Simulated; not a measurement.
**Single-point calculation, with input and output: K**

System: K (Im-3m, 1 atom in the cell).
Method: DFT PBE, scalar-relativistic, plane waves, PAW, no spin polarisation.

The structure derives from an entry of the Crystallography Open Database. It belongs to a series of runs on one base structure; here: input drawn at random.

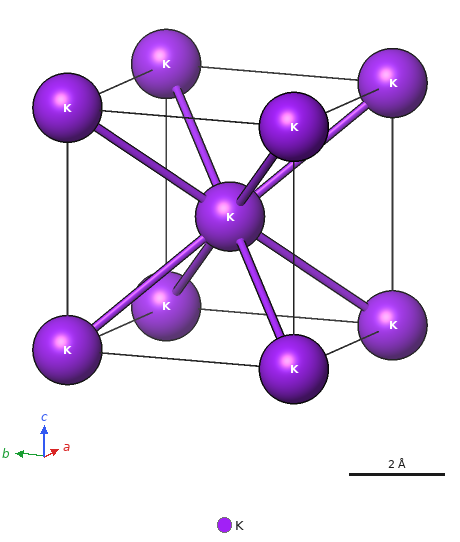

Fig. 1: The structure (ball-and-stick view of the cell 2 times as large as that of the calculation, set on its symmetry axes, seen at an oblique angle). Near neighbours in the crystal (not all of them lie inside the picture): K has 8 K at 4.53 Å.

**The input**
```yaml
crystal:
  lattice:
    - [-2.618, 2.618, 2.618]
    - [2.618, -2.618, 2.618]
    - [2.618, 2.618, -2.618]
  atoms:
    - { symbol: K, position: [0.0, 0.0, 0.0] }
basis:
  ecutwfc: 420
kpoints:
  mp_grid: { grid: [6, 6, 6] }
hamiltonian:
  xc: pbe
scf:
  occupations: { method: tetrahedron_uncorrected }
output:
  forces: true
  stress: true
  eigenvalues: true
```

Command:
```bash
dft run input.yaml --threads 1 --pin off --max-ram 1331MiB --backend cpu --events-out ev --progress --plain --runs-dir out
```

**Log**
```
Engine: dft, x86_64-unknown-linux-gnu
Pseudopotentials: kind: paw
Pseudopotential: K, paw, valence charge 9, recommended cutoff 420 eV (normal), K.paw
Functional definition: PBE
  parameter kappa = 0.804
  parameter beta = 0.06672455060314922
  exchange = pbe_x(kappa = kappa, mu = beta*pi^2/3)
  correlation = pbe_c(beta = beta)
Crystal: 1 atoms, lattice volume = 71.774 Å³
Basis set: ecut = 420 eV, 1433 PW (Γ), exchange–correlation on 64×64×64 points (8 copies of the dense FFT grid, shifted against one another)
Bands: 9, of which v1, the nominal top of the filled ones, is band 5 counted from 1 (4 counted from 0)
Symmetry: 48 space group operations
Space group: Im-3m (ITA 229), of the structure as read, at distance tolerance 4.2e-5 Å
k-points: 16 of 216
Non-local potential: K, projectors of the file, l = 0: 3, l = 1: 2, l = 2: 2
PAW form: soft (Blöchl's): semilocal exchange-correlation on the pseudo side does not see the compensation charge
PAW one-centre angular grid: K, 110 points (default); XC on 64 Gauss nodes
Initial density: superposition of atomic densities (neutral atoms: chi_scale 0, normalization atom), corrected by the library's trained network
Initial wavefunctions: pseudopotential atomic-orbital guess
Functional: x = pbe(κ = 0.804, μ = 0.2195149727645171), c = pbe(β = 0.06672455060314922)
SCF iter   1: F=—  HF=-1537.692815 eV  |F-HF|=—  |Δ(HF+E_count)|=         —  Δρ=3.14e-4  dr2=4.84e-5  ethr=1.77e-3  ⟨swp⟩=6.0  Hψ=1095  notcnv=0
preconditioner: auto → Kerker (q_TF=auto, 1.930 Å⁻¹)  [metal: no gap  n_scr=12 (ndim 8)  ℏωp=4.4 eV  f_vac=0.000]
SCF iter   2: F=—  HF=-1537.692623 eV  |F-HF|=—  |Δ(HF+E_count)|=   1.92e-4  Δρ=2.44e-4  dr2=5.36e-5  ethr=5.37e-7  ⟨swp⟩=3.0  Hψ=458  notcnv=0  defer=1
SCF iter   3: F=—  HF=-1537.692676 eV  |F-HF|=—  |Δ(HF+E_count)|=   5.38e-5  Δρ=9.81e-5  dr2=1.11e-5  ethr=5.37e-7  ⟨swp⟩=2.4  Hψ=273  notcnv=0  defer=1
SCF iter   4: F=—  HF=-1537.692691 eV  |F-HF|=—  |Δ(HF+E_count)|=   1.46e-5  Δρ=4.59e-5  dr2=1.42e-6  ethr=1.23e-7  ⟨swp⟩=2.7  Hψ=283  notcnv=0  defer=1
SCF iter   5: F=—  HF=-1537.692692 eV  |F-HF|=—  |Δ(HF+E_count)|=   4.30e-7  Δρ=2.00e-5  dr2=2.37e-7  ethr=1.58e-8  ⟨swp⟩=2.0  Hψ=214  notcnv=0  defer=1
SCF iter   6: F=-1537.692691 eV  HF=-1537.692691 eV  |F-HF|=5.78e-9  |Δ(HF+E_count)|=   3.29e-8  Δρ=3.89e-6  dr2=1.05e-8  ethr=1.11e-9  ⟨swp⟩=3.4  Hψ=384  notcnv=0
SCF 1 converged in 6 iterations: F = -1537.692691 eV  dr2 = 1.05e-8
  greatest PAW one-centre occupation: 0.988 electrons in one spin orbital (limit 2), on the K atom at site 0 (counted from 0), in its partial waves of l = 0
```

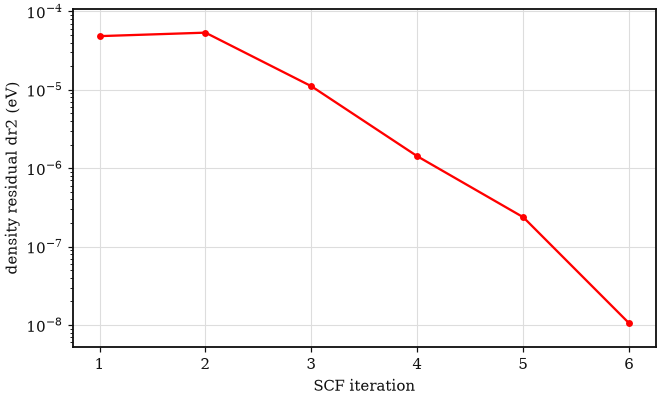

Fig. 2: Convergence of the self-consistent field: density residual dr2 against the SCF iteration. The residual falls almost steadily, with no more than small rises.

```
SCF converged after 6 iterations
Free energy (F): -1537.692691 eV
Harris-Foulkes:  -1537.692691 eV  (|F-HF|=5.78e-9)
Internal energy: -1537.692508 eV  (E = F + TS)
E sigma→0 (E₀):  -1537.692691 eV
Entropy (-TS):   -0.000184 eV (-0.184 meV/atom)
Fermi energy:    1.926273 eV
--- Per-component energies (eV) ---
  E_band       = -141.720464
  E_kinetic    = 252.391935
  E_local      = -749.000208  (includes V_loc(G=0)·N_el)
  E_nonlocal   = 12.936797
  E_hartree    = 266.982165
  E_xc         = -133.815148
  E_vxc        = -163.115597  (∫ρ·V_xc dr)
  E_paw        = -781.850250  (= ΣΔE_a)
  E_vpaw       = -28.900234  (= ΣTr[D̂ρ^β])
  E_aug_tail   = -0.000003  (compensation charges beyond the density's cutoff)
  E_ewald      = -405.337795
  E_smearing   = -0.000184  (= −TS)
  E_closure    = 0.000000  (closes the sum)
  Σ components = -1537.692691   (vs F -1537.692691, Δ=0.00e0)
--- Forces (eV/Å), atoms counted from 1 ---
  atom   1  K     -0.00000000     0.00000000     0.00000000
  max |Σ_I F_I| component: 6.37e-32 eV/Å
--- Stress (GPa, compression-positive) ---
        0.180785       0.000000       0.000000
       -0.000000       0.180785      -0.000000
        0.000000       0.000000       0.180785
  P = ⅓ Tr σ = 0.1808 GPa (1.808 kbar)
--- Band table (eV; the first three rows and the last of 16) ---
  k-point 0: bands = ["-30.2467", "-13.6957", "-13.6957", "-13.6957", "-0.3283", "6.1718", "6.1718", "6.1718", "7.0832"]
  k-point 1: bands = ["-30.2455", "-13.7144", "-13.7019", "-13.6957", "0.0201", "5.5419", "5.7918", "6.4501", "6.8394"]
  k-point 2: bands = ["-30.2432", "-13.7512", "-13.7143", "-13.6956", "1.0006", "4.0317", "5.2490", "6.9326", "7.1478"]
  k-point 15: bands = ["-30.2384", "-13.7488", "-13.7488", "-13.7488", "3.5227", "3.5227", "5.4011", "5.4011", "5.4011"]
```

**Key numbers**

| quantity | value |
| --- | --- |
| outcome | converged |
| space group (tolerance 0.01 Å) | Im-3m (229) |
| electrons treated | 9 |
| free energy | −1537.6927 eV |
| Fermi energy | 1.926 eV |
| gap on the k-point mesh | none (metallic) |
| pressure | 0.18 GPa |
| largest force (length of the vector) | under 0.001 eV/Å |
| hardware | 1 thread of an x86-64 CPU, shared host |
| wall time | 1.6 s |
| peak memory | 0.29 GiB |
